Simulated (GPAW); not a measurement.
## Dielectric function and optical constants of CaF2 (Fluorite)

Wanted: where CaF2 (Fluorite) starts to absorb, how strongly, and its refractive index.

Method: DFT, PBE, plane-wave PAW (GPAW data sets), scalar-relativistic, RPA, optical limit, in GPAW 26.7.0.

### 1. Starting point

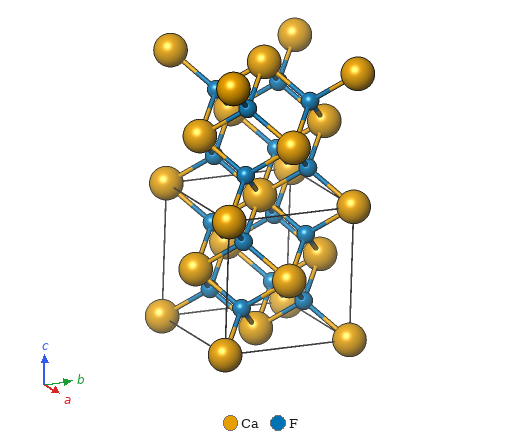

The cell as given, slightly off an axis (calcium orange, fluorine blue). 1×1×2 cells are drawn. This picture shows the conventional cell, with its axes. Some periodic images of atoms are drawn too.

As a file:

```
Ca F
1.0
     0.00000    2.73100    2.73100
     2.73100    0.00000    2.73100
     2.73100    2.73100    0.00000
Ca F
1 2
Direct
  0.00000 0.00000 0.00000
  0.75000 0.75000 0.75000
  0.25000 0.25000 0.25000
```

### 2. Dielectric function, RPA

Local fields let the induced charge screen the field inside the cell, which as a rule lowers ε, most along directions where the density is uneven.

Input file df.py:

```python
from gpaw.response.df import DielectricFunction

df = DielectricFunction('full.gpw', frequencies={'type': 'nonlinear', 'domega0': 0.03, 'omega2': 8},
                        ecut=50,
                        eta=0.12,
                        nbands=37,
                        txt='df.txt')
for direction in ['x', 'z']:
    df.get_dielectric_function(xc='RPA', direction=direction, filename=f'df_{direction}.csv')
```

Started as:

```console
> OMP_NUM_THREADS=1 python df.py
```

Numbers of over 12 decimals in the logs are rounded to 6 here.

Log:

```text
Using integrator: PointIntegrator
NonLinearFrequencyDescriptor(from 0.000 to 77.231 eV, 516 points)
Nonperiodic BCs:  [False False False]
Using integrator: PointIntegrator
NonLinearFrequencyDescriptor(from 0.000 to 77.231 eV, 516 points)
Nonperiodic BCs:  [False False False]

Calculating chi0 body with:
    Ground state adapter containing:
    Number of spins: 1
    Number of kpoints: 729
    Number of irreducible kpoints: 35
    Number of completely occupied states: 12
    Number of partially occupied states: 12

    Linear response parametrization:
    q_c: [0.0, 0.0, 0.0]
    Number of frequency points: 516
    Planewave cutoff: 50.0
    Number of bands: 37
    Number of planewaves: 27
    Broadening (eta): 0.12

Integrating chi0 body.

Symmetries of q_c:
    Direct symmetries (Uq -> q): 48
    Indirect symmetries (TUq -> q): 0
In total 48 allowed symmetries.

35 groups of equivalent kpoints. 95.198903% reduction.

Integral kind: spectral function

Calculating chi0 optical extensions with:
    Ground state adapter containing:
    Number of spins: 1
    Number of kpoints: 729
    Number of irreducible kpoints: 35
    Number of completely occupied states: 12
    Number of partially occupied states: 12

    Linear response parametrization:
    Number of frequency points: 516
    Planewave cutoff: 50.0
    Number of bands: 37
    Number of planewaves: 27
    Broadening (eta): 0.12
Integrating chi0 head and wings.

Symmetries of q_c:
    Direct symmetries (Uq -> q): 48
    Indirect symmetries (TUq -> q): 0
In total 48 allowed symmetries.

35 groups of equivalent kpoints. 95.198903% reduction.

Integral kind: spectral function wings
```

The job ended after 8.5 s (1 thread of Arm Neoverse V1, shared host; peak memory 0.21 GiB).

Read-outs, printed or worked out from the files:

| Item | Value |
| --- | --- |
| electronic dielectric constant ε∞, mean over x, y and z (by symmetry where fewer were run) | 2.185 |

Some rows of df_x.csv (energy; Re and Im without local fields; Re and Im with them):

```text
0.000000, 2.294200, -0.000000, 2.185039, -0.000000
0.429336, 2.295621, 0.000796, 2.186367, 0.000744
0.878195, 2.300176, 0.001645, 2.190623, 0.001537
1.347938, 2.308407, 0.002571, 2.198314, 0.002403
1.840057, 2.321043, 0.003608, 2.210125, 0.003373
2.356191, 2.339079, 0.004805, 2.226990, 0.004494
2.898142, 2.363913, 0.006234, 2.250225, 0.005834
3.467895, 2.397568, 0.008008, 2.281736, 0.007501
4.067647, 2.443102, 0.010319, 2.324409, 0.009676
4.699832, 2.505393, 0.013513, 2.382854, 0.012687
5.367152, 2.592848, 0.018296, 2.465035, 0.017207
6.072622, 2.721779, 0.026390, 2.586447, 0.024885
6.819608, 2.931712, 0.044033, 2.784896, 0.041755
7.611886, 3.344824, 0.166279, 3.177695, 0.161803
8.453705, 3.817446, 0.539519, 3.605657, 0.522035
9.349861, 5.008367, 1.469120, 4.639448, 1.311244
10.305790, 2.533790, 4.080311, 2.597312, 3.904014
11.327680, 0.389103, 2.753261, 0.297129, 2.680736
12.422601, -0.456003, 1.726060, -0.479865, 1.744236
13.598673, 0.567352, 0.389348, 0.461293, 0.389102
```

Sum at mesh points, not converged in k; values under the direct gap are tails of Lorentzian lines. The Im ε, E ∥ x or z by photon energy; read off at these points:

```
photon energy (eV)  Im ε, E ∥ x or z
               0.0                 0
               1.0           0.00176
               2.0           0.00371
               3.0           0.00611
               4.0           0.00940
               5.0            0.0145
               6.0            0.0239
               7.0            0.0497
               8.0             0.501
               9.0             0.677
              10.0              3.84
              10.2              4.31
              10.7              4.46
              11.0              3.33
              12.0              2.04
              13.0             0.734
```

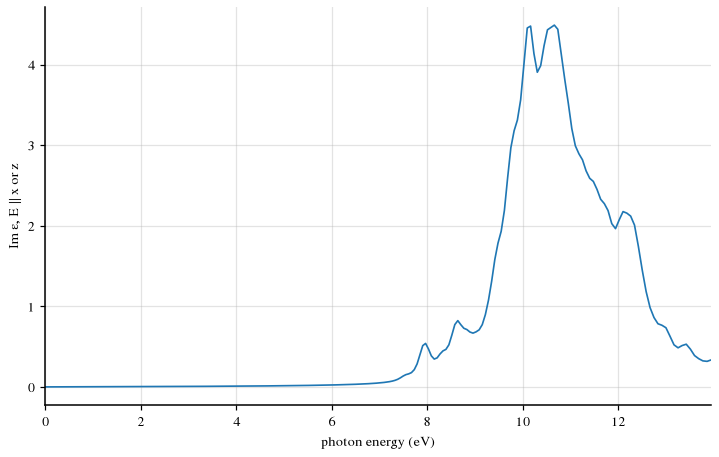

Im ε, E ∥ x or z, plotted against photon energy.

The reflectivity at normal incidence, E ∥ x or z has structure finer than the step of the table below, so its rows give means over 1 eV, whole bins alone (the curve runs from 0 to 14.0 eV). Peaks (eV: height): 10.8: 25.0, 12.6: 28.0.

Sum at mesh points, not converged in k. Reflectivity at normal incidence, E ∥ x or z against photon energy; means over each step:

```
photon energy (eV)  reflectivity at normal incidence, E ∥ x or z (%)
                 1                                              3.76
                 2                                              3.85
                 3                                              4.03
                 4                                              4.30
                 5                                              4.72
                 6                                              5.40
                 7                                              6.64
                 8                                              8.67
                 9                                              11.7
                10                                              19.4
                11                                              22.4
                12                                              20.2
                13                                              16.3
```

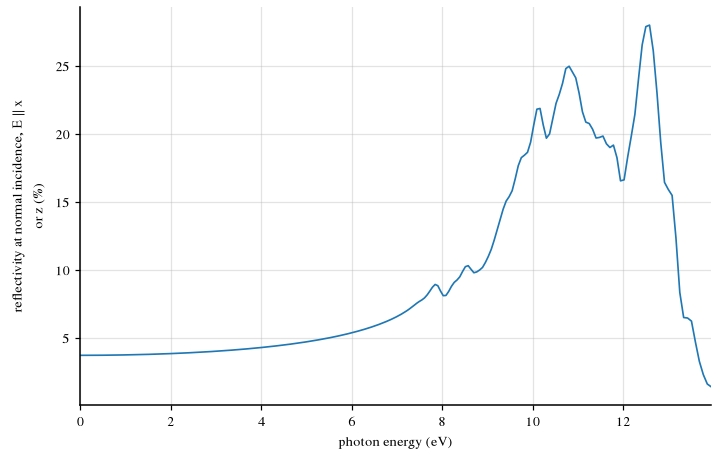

Reflectivity at normal incidence, E ∥ x or z, plotted against photon energy.

The loss function −Im 1/ε at q → 0, E ∥ x or z has structure finer than the step of the table below, so its rows give means over 1 eV, whole bins alone (the curve runs from 0 to 14.0 eV). Peaks (eV: height): 13.2: 1.71.

Sum at mesh points, not converged in k; values under the direct gap are tails of Lorentzian lines. The loss function −Im 1/ε at q → 0, E ∥ x or z by energy loss; means over each step:

```
energy loss (eV)  loss function −Im 1/ε at q → 0, E ∥ x or z
               1                                      3.7e-4
               2                                      7.6e-4
               3                                     0.00121
               4                                     0.00176
               5                                     0.00250
               6                                     0.00365
               7                                     0.00691
               8                                      0.0323
               9                                      0.0529
              10                                       0.127
              11                                       0.289
              12                                       0.470
              13                                        1.23
```

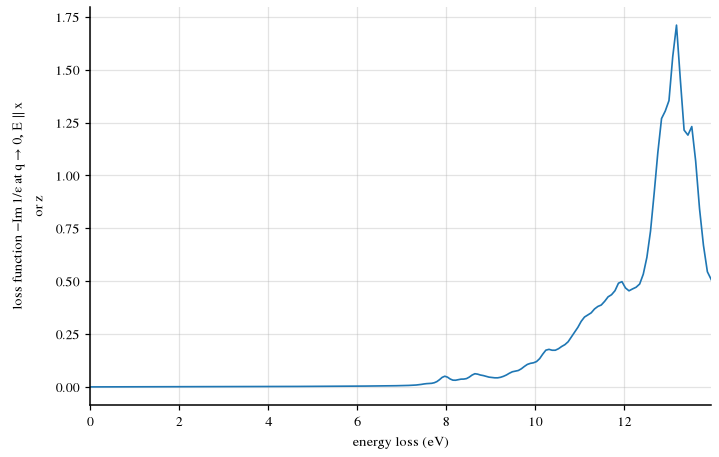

Loss function −Im 1/ε at q → 0, E ∥ x or z against energy loss.

Sum at mesh points, not converged in k; values under the direct gap are tails of Lorentzian lines. Im ε, E ∥ x or z against photon energy; read off at these points:

```
photon energy (eV)  without local fields  with local fields
               0.0                     0                  0
               1.0               0.00188            0.00176
               2.0               0.00397            0.00371
               3.0               0.00653            0.00611
               4.0                0.0100            0.00940
               5.0                0.0154             0.0145
               6.0                0.0253             0.0239
               7.0                0.0523             0.0497
               8.0                 0.506              0.501
               9.0                 0.712              0.677
              10.0                  4.23               3.84
              10.5                  4.50               4.38
              10.7                  4.49               4.46
              11.0                  3.31               3.33
              12.0                  2.16               2.04
              13.0                 0.732              0.734
```

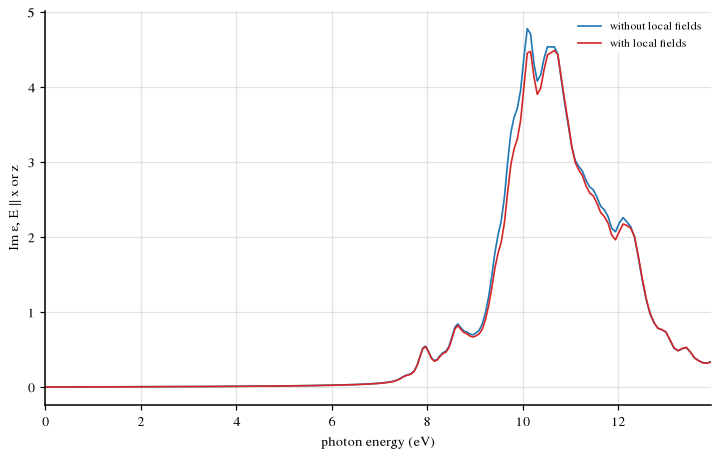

Im ε, E ∥ x or z, plotted against photon energy.

At chosen wavelengths:

```
wavelength (nm)     n      k  R (%)     1/α
           1064  1.48  0.001    3.8  122 µm
            800  1.48  0.001    3.8   68 µm
            633  1.49  0.001    3.8   41 µm
            532  1.49  0.001    3.9   28 µm
            405  1.50  0.002    4.0   15 µm
            365  1.51  0.002    4.1   12 µm
            248  1.55  0.005    4.7  4.2 µm
```

Below the direct gap, k and the depth come from the tails of the Lorentzian lines, not from transitions.

### 3. What came out

| Property | Result |
| --- | --- |
| electronic dielectric constant ε∞, mean over x, y and z (by symmetry where fewer were run) (RPA) | 2.19 |

In words: At this level (PBE, RPA) CaF2 has ε∞ = 2.19 and n = 1.48 at 1550 nm. Local fields change the static value along x from 2.29 to 2.19 (-5 %). Excitons and phonon-assisted transitions are missing; PBE gaps are as a rule too small, which pulls the onset down and ε∞ up. In this version of GPAW the matrix elements of the optical limit are incomplete, which can lower ε − 1 by up to a tenth where first-row anions or d states rule, and shift it by more in d metals. The sum runs over mesh points 0.22 Å⁻¹ apart with no interpolation, so peaks are partly noise of the mesh and static values carry its error.

[Machine, clock and banner lines and Python warnings are left out of the logs.]

[Logs are printed without paths, hosts, clocks, repeated set-up lines and the standing remarks that a program may print on its own settings, such as how far it seeks lower states.]

[Hosts, paths, dates, database ids (printed as entryN), source tags and the programs' standing remarks are cut or masked in the printed files.]
